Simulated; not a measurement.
# SbSI (Pna2_1): the dielectric response by several routes

Aim: the electronic dielectric constant of SbSI (Pna2_1) by perturbation theory, a sum over states and the RPA step of G0W0.

Program: an electronic-structure code. Level of theory: linear response on LDA, plane waves, PAW. Results are calculated unless marked as measured.

In doubt: the program warns that the response may not be converged on this k-mesh (step 2), which bears on dielectric and field responses.

**1. Set-up**

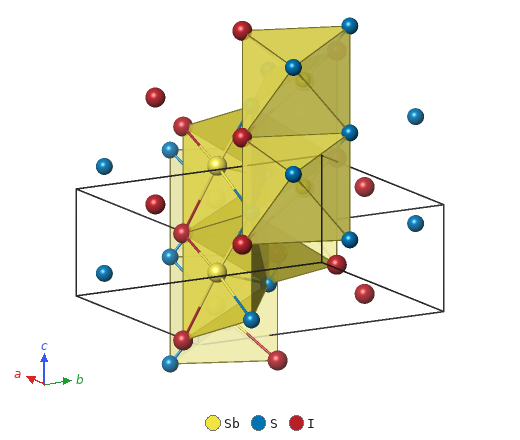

The cell as given, from a free direction (antimony yellow, sulfur blue, iodine red). 1×1×2 cells are drawn. Bonds to atoms that aren't drawn are left out. Some periodic images of atoms are drawn too.

The cell and positions are those that the Materials Project relaxed with its own functionals (PBE, PBE+U or r2SCAN), kept fixed. Spin-orbit coupling is left out unless a step names it. The default PAW set here is soft_2. Its files were made with PBE.

**2. Response to a homogeneous field**

The response to a uniform field gives ε∞, a yardstick for the screening that GW builds on its mesh.

This step: dielectric response by perturbation theory, LDA, plane waves, PAW.

input.yaml reads:

```yaml
crystal:
  lattice:
    - [9.150549, 0.0, 0.0]
    - [0.0, 10.702902, 0.0]
    - [0.0, 0.0, 4.14322]
  atoms:
    - { symbol: Sb, position: [0.604376, 0.377816, 0.281016] }
    - { symbol: Sb, position: [0.395624, 0.622184, 0.781016] }
    - { symbol: Sb, position: [0.895624, 0.877816, 0.781016] }
    - { symbol: Sb, position: [0.104376, 0.122184, 0.281016] }
    - { symbol: S, position: [0.350023, 0.459803, 0.267326] }
    - { symbol: S, position: [0.649977, 0.540197, 0.767326] }
    - { symbol: S, position: [0.149977, 0.959803, 0.767326] }
    - { symbol: S, position: [0.850023, 0.040197, 0.267326] }
    - { symbol: I, position: [0.009848, 0.68223, 0.260958] }
    - { symbol: I, position: [0.990152, 0.31777, 0.760958] }
    - { symbol: I, position: [0.490152, 0.18223, 0.760958] }
    - { symbol: I, position: [0.509848, 0.81777, 0.260958] }
kpoints:
  mp_grid: { grid: [2, 2, 6] }
hamiltonian:
  xc: lda
scf:
  occupations: { method: fixed }
dielectric: {}
```

The run is started by

```console
> dft run input.yaml --threads 24 --pin off --max-ram 82944MiB --backend cuda --events-out ev --progress --plain --runs-dir out --devices 1 --max-vram 78GiB
```

Numbers of over 12 decimals in the logs are rounded to 6 here.

Log:

```text
GPUs: using 1 of 1 available (devices: 1).
Engine: dft, aarch64-unknown-linux-gnu
Pseudopotentials: kind: paw
Pseudopotential: Sb, paw, valence charge 15, recommended cutoff 420 eV (normal), Sb.paw
Pseudopotential: S, paw, valence charge 6, recommended cutoff 420 eV (normal), S.paw
Pseudopotential: I, paw, valence charge 17, recommended cutoff 420 eV (normal), I.paw
Functional definition: SPW92
  exchange = slater_x
  correlation = pw_c
[...]
Crystal: 12 atoms, lattice volume = 405.776 Å³
Basis set: ecut = 420 eV, 7949 PW (Γ), exchange–correlation on 128×144×60 points (8 copies of the dense FFT grid, shifted against one another)
Bands: 92, of which v1, the nominal top of the filled ones, is band 76 counted from 1 (75 counted from 0)
Symmetry: 4 space group operations
k-points: 16 of 24 (irreducible under 1 space group operation, time reversal used)
Non-local potential: Sb, projectors of the file, l = 0: 2, l = 1: 2, l = 2: 2, l = 3: 2
Non-local potential: S, projectors of the file, l = 0: 2, l = 1: 2, l = 2: 2
Non-local potential: I, projectors of the file, l = 0: 2, l = 1: 2, l = 2: 2, l = 3: 2
PAW form: soft (Blöchl's): semilocal exchange-correlation on the pseudo side does not see the compensation charge
PAW frozen core: Sb, regenerated for the run's functional, and the local potential with it (the file was generated under x = pbe(κ = 0.804, μ = 0.219515), c = pbe(β = 0.066725))
PAW frozen core: S, regenerated for the run's functional, and the local potential with it (the file was generated under x = pbe(κ = 0.804, μ = 0.219515), c = pbe(β = 0.066725))
PAW frozen core: I, regenerated for the run's functional, and the local potential with it (the file was generated under x = pbe(κ = 0.804, μ = 0.219515), c = pbe(β = 0.066725))
PAW one-centre angular grid: Sb, 590 points (default); XC on 64 Gauss nodes
PAW one-centre angular grid: S, 110 points (default); XC on 64 Gauss nodes
PAW one-centre angular grid: I, 590 points (default); XC on 64 Gauss nodes
Initial density: superposition of atomic densities (neutral atoms: chi_scale 0, normalization atom), corrected by the library's trained network
Initial wavefunctions: pseudopotential atomic-orbital guess
[...]
Functional: x = slater, c = lda
SCF iter   1: F=—  HF=-58248.124378 eV  |F-HF|=—  |Δ(HF+E_count)|=         —  Δρ=5.41e-3  dr2=1.20e-1  ethr=1.77e-3  ⟨swp⟩=5.4  Hψ=4836  notcnv=0  defer=215
preconditioner: auto → Resta (q_TF=auto, 2.316 Å⁻¹)  ε∞=4.2  [insulator: Δε(μ)=1.519 eV  Ē_g=8.728 eV  n_scr=82 (ndim 8)  ℏωp=15.6 eV  f_vac=0.065  ε∞_Penn≈4.2]
SCF iter   2: F=—  HF=-58248.091337 eV  |F-HF|=—  |Δ(HF+E_count)|=   3.30e-2  Δρ=2.72e-3  dr2=1.50e-2  ethr=7.91e-5  ⟨swp⟩=2.4  Hψ=2613  notcnv=0  defer=222
[...]
SCF iter  10: F=-58248.088313 eV  HF=-58248.088313 eV  |F-HF|=2.91e-11  |Δ(HF+E_count)|=  2.18e-11  Δρ=8.99e-8  dr2=4.66e-11  ethr=1.00e-12  ⟨swp⟩=15.5  Hψ=7265  notcnv=0
SCF 1 converged in 10 iterations: F = -58248.088313 eV  dr2 = 4.66e-11
  greatest PAW one-centre occupation: 1.000 electrons in one spin orbital (limit 2), on the I atom at site 9 (counted from 0), in its partial waves of l = 2
the response reads at least the filled bands of the reference SCF and the lowest empty band at each k-point, and that SCF's band table does not vouch for those bands. The notice of the band table in this run's record says why
[...]
DFPT response loops at Γ: preconditioner auto → Resta (q_TF=auto, 2.316 Å⁻¹)  ε∞=6.2 (no band partly filled); β = 1.00, the filter's whole step (`scf.mixing.beta` (0.50) is not read by the response loops at its default; to damp them type it under 1.00, their step now; it binds the ground state too); Broyden in place of MSR1
── the response to a field inside a basis, on 6×6×12 k-points: an SCF that follows is theirs, and a resumed run solves both again ──
[...]
Bands: 77, of which v1, the nominal top of the filled ones, is band 76 counted from 1 (75 counted from 0)
k-points: 54 of 432 (time reversal used)
[...]
Eigensolver: Dense (54 Hₖ)
SCF iter   1: F=—  HF=-58247.946148 eV  |F-HF|=—  |Δ(HF+E_count)|=         —  Δρ=4.44e-4  dr2=2.36e-4  ethr=1.00e-1
[...]
SCF 1 converged in 5 iterations: F = -58247.946018 eV  dr2 = 4.46e-8
[...]
SCF converged after 10 iterations
[...]
k-point 1: bands = ["-39.0039", "-39.0039", "-39.0038", "-39.0038", "-39.0004", "-39.0004", "-39.0004", "-39.0004", "-38.9282", "-38.9282", "-38.9281", "-38.9281", "-38.8954", "-38.8954", "-38.8954", "-38.8954", "-38.8805", "-38.8805", "-38.8805", "-38.8805", "-23.8991", "-23.8991", "-23.8989", "-23.8989", "-23.8985", "-23.8985", "-23.8972", "-23.8972", "-23.8558", "-23.8558", "-23.8508", "-23.8508", "-23.8486", "- [...]
  k-point 2: bands = ["-39.0039", "-39.0039", "-39.0038", "-39.0038", "-39.0002", "-39.0002", "-39.0002", "-39.0002", "-38.9282", "-38.9282", "-38.9282", "-38.9282", "-38.8955", "-38.8955", "-38.8955", "-38.8955", "-38.8804", "-38.8803", "-38.8803", "-38.8803", "-23.9008", "-23.9008", "-23.9005", "-23.9005", "-23.8958", "-23.8958", "-23.8953", "-23.8953", "-23.8538", "-23.8538", "-23.8514", "-23.8514", "-23.8492", "- [...]
  k-point 15: bands = ["-39.0039", "-39.0039", "-39.0039", "-39.0039", "-39.0001", "-39.0001", "-39.0001", "-39.0001", "-38.9282", "-38.9282", "-38.9282", "-38.9282", "-38.8955", "-38.8955", "-38.8955", "-38.8955", "-38.8803", "-38.8803", "-38.8803", "-38.8803", "-23.9016", "-23.9016", "-23.9016", "-23.9016", "-23.8943", "-23.8943", "-23.8943", "-23.8943", "-23.8523", "-23.8523", "-23.8522", "-23.8522", "-23.8482", " [...]
--- Dielectric response (ions clamped): 3 representative field directions + reference, inside a basis on a mesh of 432 k-points (Σ response iterations 18) ---
  ε∞ (high-frequency dielectric tensor):
        5.544767    -0.000000     0.000000
       -0.000000     7.980240    -0.000000
        0.000000    -0.000000    12.112949
  Born effective charges Z* (e; rows j = field, columns β = displacement):
    site 0:
         1.52104    0.06957   -0.00009
        -0.84689    3.28744   -0.11570
         0.00731    0.03184    6.66185
    site 1:
         1.52104    0.06957    0.00009
        -0.84689    3.28744    0.11570
        -0.00731   -0.03184    6.66185
    site 2:
         1.52104   -0.06957    0.00009
         0.84689    3.28744   -0.11570
        -0.00731    0.03184    6.66185
    site 3:
         1.52104   -0.06957   -0.00009
         0.84689    3.28744    0.11570
         0.00731   -0.03184    6.66185
    site 4:
        -0.68345    0.05452   -0.01906
         0.87231   -1.48758   -0.00593
        -0.05440    0.11134   -3.66558
    site 5:
        -0.68345    0.05452    0.01906
         0.87231   -1.48758    0.00593
         0.05440   -0.11134   -3.66558
    site 6:
        -0.68345   -0.05452    0.01906
        -0.87231   -1.48758   -0.00593
         0.05440    0.11134   -3.66558
    site 7:
        -0.68345   -0.05452   -0.01906
        -0.87231   -1.48758    0.00593
        -0.05440   -0.11134   -3.66558
    site 8:
        -0.83758    0.52187    0.00341
         0.83282   -1.79986    0.04162
        -0.03270    0.09458   -2.99627
    site 9:
        -0.83758    0.52187   -0.00341
         0.83282   -1.79986   -0.04162
         0.03270   -0.09458   -2.99627
    site 10:
        -0.83758   -0.52187   -0.00341
        -0.83282   -1.79986    0.04162
         0.03270    0.09458   -2.99627
    site 11:
        -0.83758   -0.52187    0.00341
        -0.83282   -1.79986   -0.04162
        -0.03270   -0.09458   -2.99627
  Z* charge neutrality: 2.357e-2 e pre-enforcement
  solved inside a basis spanned on kpoints, on 6×6×12 k-points, which do not settle them: ε∞ is read to err by 9.6e-2, Z* by 1.1e-1 e (field_mesh: kpoints solves on kpoints); Z* is corrected for what the basis lacks
```

Wall time 15 s (1 × NVIDIA GB200 (shared by 2 runs) with 24 threads of Arm Neoverse V2, shared host); peak memory 7.8 GiB.

In the SCF lines HF is the Harris–Foulkes energy and dr2 the Hartree energy of the density residual, in eV; the loop may stop once dr2 is under the threshold and the program's other checks hold. Hψ counts applications of the Hamiltonian.

Numbers from this step:

| Quantity | Value |
| --- | --- |
| stated error of ε∞ | 0.096 |

One over ε∞ averages 0.13, well under the quarter of exact exchange in PBE0, which by this rule of thumb may open the gap too far.

High-frequency dielectric tensor:

```
 5.54  0.00  0.00
 0.00  7.98  0.00
 0.00  0.00 12.11
```

Born effective charge (e), principal values of the symmetric part by kind of site:

```tsv
atom	atoms with these values	low	middle	high	mean
Sb1	4	1.44	3.37	6.66	3.82
S5	4	-3.67	-1.70	-0.47	-1.95
I9	4	-3.00	-2.14	-0.49	-1.88
```

In full for Sb1:

```
 1.52  0.07  0.00
-0.85  3.29 -0.12
 0.01  0.03  6.66
```

**3. Independent-particle spectrum**

The independent-particle spectrum shows where the oscillator strength lies, before excitons and local fields.

This step: independent-particle optics on LDA, plane waves, PAW.

input.yaml: that of step 2 with these lines changed.

```diff
@@ -19,3 +19,3 @@
 kpoints:
-  mp_grid: { grid: [2, 2, 6] }
+  mp_grid: { grid: [4, 2, 6] }
 hamiltonian:
@@ -24,2 +24,4 @@
   occupations: { method: fixed }
-dielectric: {}
+  n_extra_bands: 278
+output:
+  optics: { e_range: [0, 25], de: 0.1, sigma: 0.2 }
```

Log:

```text
[...]
GPUs: using 1 of 1 available (devices: 1).
[...]
Crystal: 12 atoms, lattice volume = 405.776 Å³
Basis set: ecut = 420 eV, 7949 PW (Γ)
Bands: 354, of which v1, the nominal top of the filled ones, is band 76 counted from 1 (75 counted from 0)
[... 1 set-up line as in the run before ...]
[...]
k-points: 24 of 48 (time reversal used)
[...]
SCF iter   1: F=—  HF=-58248.123089 eV  |F-HF|=—  |Δ(HF+E_count)|=         —  Δρ=5.40e-3  dr2=1.15e-1  ethr=1.77e-3  ⟨swp⟩=5.0  Hψ=29298  notcnv=0  defer=6611
[...]
SCF iter   6: F=—  HF=-58248.085831 eV  |F-HF|=—  |Δ(HF+E_count)|=   1.66e-3  Δρ=4.15e-5  dr2=6.96e-6  ethr=5.38e-8  ⟨swp⟩=2.2  Hψ=2888  notcnv=0  defer=6592
[...]
SCF iter   9: F=—  HF=-58248.086702 eV  |F-HF|=—  |Δ(HF+E_count)|=   3.91e-9  Δρ=5.47e-7  dr2=1.02e-9  ethr=7.94e-12  ⟨swp⟩=2.2  Hψ=3357  notcnv=0  defer=6560
[...]
SCF iter  11: F=-58248.086702 eV  HF=-58248.086702 eV  |F-HF|=0.00e0  |Δ(HF+E_count)|=  2.18e-11  Δρ=3.44e-8  dr2=9.13e-12  ethr=1.00e-12  ⟨swp⟩=18.5  Hψ=89797  notcnv=0
SCF 1 converged in 11 iterations: F = -58248.086702 eV  dr2 = 9.13e-12
[...]
Optics k sum: 0 of 24 k-points
[...]
SCF converged after 11 iterations
[...]
```

Elapsed: 21 s, on 1 × NVIDIA GB200 (shared by 2 runs) with 24 threads; peak memory 7.6 GiB.

Numbers from this step:

```
ε∞ without local fields (xx, yy, zz)                                   : 7.731, 11.16, 13.22
electrons in the f-sum (xx, yy, zz)                                    : 139.7, 139.3, 139.1
bands in the explicit sum (the static value is completed to all bands) : 354
```

The sum gives ε∞ = 7.73, 11.16 and 13.22 without local fields.

The ε₂ has structure finer than the step of the table below, so its rows give means over 2 eV, whole bins alone (the curve runs from 0 to 25 eV). Peaks (eV: height): xx 3.4: 9.18, 4.9: 8.34, 6.3: 7.22, 8.6: 5.88; yy 3.3: 20.9, 8.2: 5.18; zz 2.6: 30.7.

Independent particles, no local fields, Gaussian width 0.2 eV. The ε₂ by photon energy; means over each step:

```tsv
photon energy (eV)	xx	yy	zz
2	2.52	7.25	12.4
4	7.84	12.8	11.7
6	6.47	2.90	2.54
8	4.41	4.08	3.86
10	3.25	2.70	2.21
12	1.20	1.08	1.10
14	0.590	0.675	0.655
16	0.447	0.460	0.451
18	0.249	0.260	0.279
20	0.157	0.176	0.167
22	0.107	0.110	0.109
24	0.0860	0.0718	0.0806
```

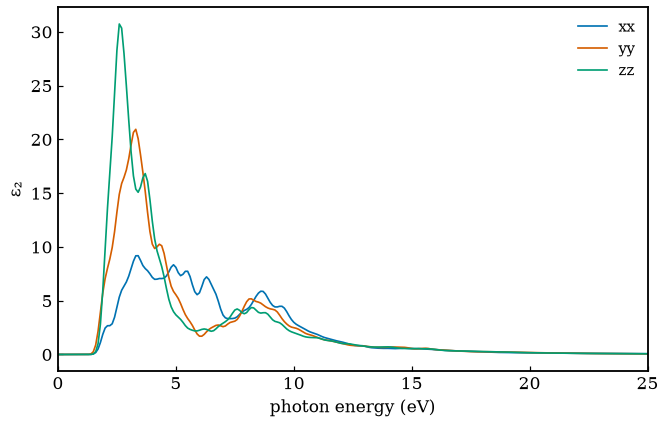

ε₂ against photon energy.

Independent particles, no local fields, Gaussian width 0.2 eV. Table of loss function by photon energy; read off at these points:

```tsv
photon energy (eV)	xx	yy	zz
0.0	0	0	0
2.0	0.0205	0.0188	0.0114
4.0	0.101	0.0900	0.0619
6.0	0.161	0.448	0.405
8.0	0.219	0.186	0.255
10.0	0.219	0.289	0.335
12.0	0.409	0.525	0.613
14.0	1.22	1.33	1.24
16.0	2.04	2.06	2.10
16.9	2.97	3.01	2.89
17.3	3.21	3.22	2.73
17.4	3.21	3.21	2.72
18.0	3.12	2.55	2.54
20.0	1.11	1.16	1.15
22.0	0.419	0.449	0.417
24.0	0.241	0.203	0.234
```

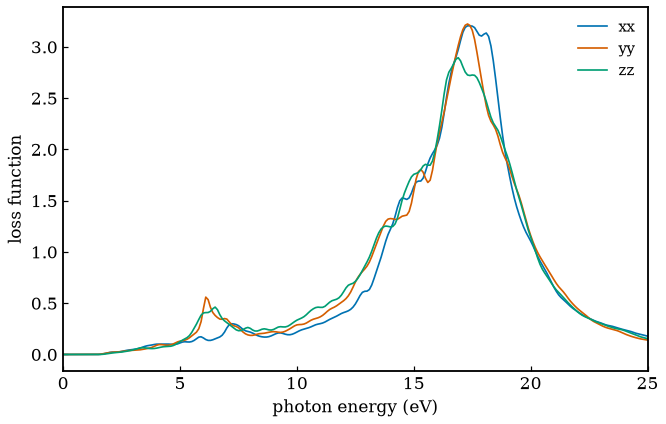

Loss function, plotted against photon energy.

**4. RPA screening from the G0W0 run**

Now the one-shot GW correction: screening in the RPA, then the self-energy of the levels asked for.

This step: G0W0 on LDA, plane waves, PAW.

input.yaml: that of step 3 with these lines changed.

```diff
@@ -19,3 +19,3 @@
 kpoints:
-  mp_grid: { grid: [4, 2, 6] }
+  mp_grid: { grid: [2, 2, 4] }
 hamiltonian:
@@ -24,4 +24,7 @@
   occupations: { method: fixed }
-  n_extra_bands: 278
-output:
-  optics: { e_range: [0, 25], de: 0.1, sigma: 0.2 }
+gw:
+  n_empty_bands: 921
+  ecut_chi: 100.0
+  qp_bands: [v4, c4]
+  qp_kpoints: band_edges
+  screening: { model: contour_deformation }
```

Log:

```text
GPUs: using 1 of 1 available (devices: 1).
[...]
Crystal: 12 atoms, lattice volume = 405.776 Å³
Basis set: ecut = 420 eV, 7949 PW (Γ)
Bands: 92, of which v1, the nominal top of the filled ones, is band 76 counted from 1 (75 counted from 0)
[... 1 set-up line as in the run before ...]
[...]
k-points: 12 of 16 (time reversal used)
[...]
4    78      7.1132    -9.4814    -3.5841   -13.5525  0.7537     7.6052     7.6002  root
     4    79      7.3872   -10.0268    -3.5883   -14.1380  0.7499     7.9162     7.9101  root
[...]
11    77      7.3528    -9.3503    -3.6095   -13.4586  0.7529     7.8570     7.8516  root
    11    78      7.3528    -9.3503    -3.6095   -13.4586  0.7529     7.8570     7.8516  root
    11    79      7.4092    -9.3569    -3.6279   -13.4842  0.7521     7.9141     7.9085  root
    11    80      7.4092    -9.3569    -3.6279   -13.4842  0.7521     7.9141     7.9085  root
[key lines of the parts left out:]
SCF converged after 8 iterations
```

The job ended after 47 s (1 × NVIDIA GB200 (shared by 2 runs) with 24 threads; peak memory 4.8 GiB; 2.1 min of CPU time).

This step gave:

| Property | Result |
| --- | --- |
| bands summed | 997 |
| RPA ε∞ on this mesh (eigenvalues) | 5.161, 8.072, 12.29 |
| plane waves in the screening matrix | 929 |
| G0W0 gap on the mesh | 2.459 eV |
| k of the valence top | 0, 0, 0.25 |
| k of the conduction bottom | -0.5, -0.5, 0 |
| starting gap on the mesh | 1.633 eV |
| least direct G0W0 gap on the computed points | 2.514 eV |

The gap on the mesh goes from 1.63 eV to 2.46 eV, a correction of +0.83 eV, though a band edge has moved to another state.

Mean over the mesh in bins of 0.25 1/Å. Table of static inverse dielectric function, diagonal by length of q+G:

```tsv
length of q+G (Å⁻¹)	static inverse dielectric function, diagonal
0.32	0.189
0.52	0.202
0.77	0.287
1.00	0.361
1.25	0.446
1.51	0.531
1.75	0.601
2.01	0.666
2.27	0.721
2.51	0.763
2.75	0.798
3.01	0.830
3.26	0.857
3.51	0.881
3.76	0.902
4.00	0.921
4.25	0.937
4.50	0.950
4.75	0.961
5.00	0.970
```

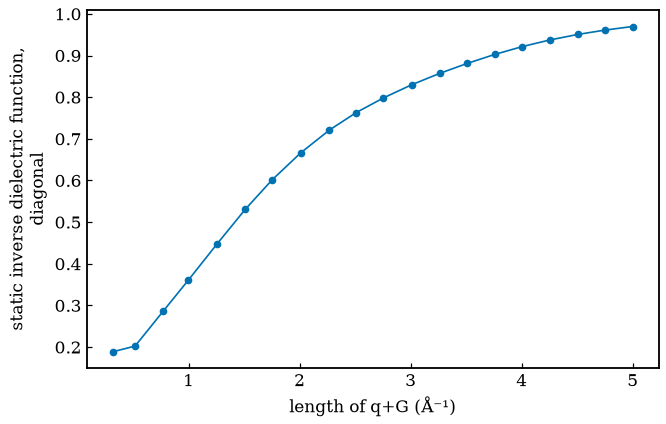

Static inverse dielectric function, diagonal, plotted against length of q+G.

**5. The values together**

Times are wall times on 1 × NVIDIA GB200 (shared by 2 runs) with 24 threads of Arm Neoverse V2, shared host, good to a factor of about two.

```tsv
method	mesh	ε∞, low	middle	high	mean	time
perturbation theory (local fields and xc kernel)	2×2×6 (response on 432 points)	5.54	7.98	12.11	8.55	15 s
sum over states (no local fields)	4×2×6	7.73	11.16	13.22	10.70	21 s
RPA with local fields, on the GW mesh	2×2×4	5.16	8.07	12.29	8.51	47 s
```

**6. Results**

```
perturbation theory (local fields and xc kernel) : 5.54, 7.98, 12.11
sum over states (no local fields)                : 7.73, 11.16, 13.22
RPA with local fields, on the GW mesh            : 5.16, 8.07, 12.29
```

**Reading.** Mean Born effective charge: Sb1 3.82, S5 -1.95, I9 -1.88 e. The most distinct maxima of the ε₂ (xx) lie at 3.4, 4.9, 6.3 and 8.6 eV, the highest at 3.4 eV. The loss function (xx) has its highest peak at 17.4 eV. The sum without local fields gives 10.70 in the mean against 8.55 by perturbation theory; local fields lower ε∞ and the xc kernel gives part of it back, though the sum also carries the error of its own mesh. The RPA values on the 2×2×4 mesh average 1.00 times those of perturbation theory (means 8.51 and 8.55, which can hide unlike anisotropies). Without the xc kernel RPA should lie a little lower; here the means agree. LDA usually puts the gap too low, which tends to raise ε∞. Ions are clamped, so the lattice part of the static constant is not in these numbers.

[Paths, hosts, dates, memory and timing lines, banners, echoed tables and standing remarks are left out of the program output.]

[Logs are printed without paths, hosts, clocks, repeated set-up lines and the standing remarks that a program may print on its own settings, such as how far it seeks lower states.]

[Runs of the session that timed out or met a known fault of the program may be left out.]

[Cells called generated may have been cut or substituted from an entry of the Crystallography Open Database or the Materials Project.]

[Hosts, paths, dates, database ids (printed as entryN), source tags and the programs' standing remarks are cut or masked in the printed files.]
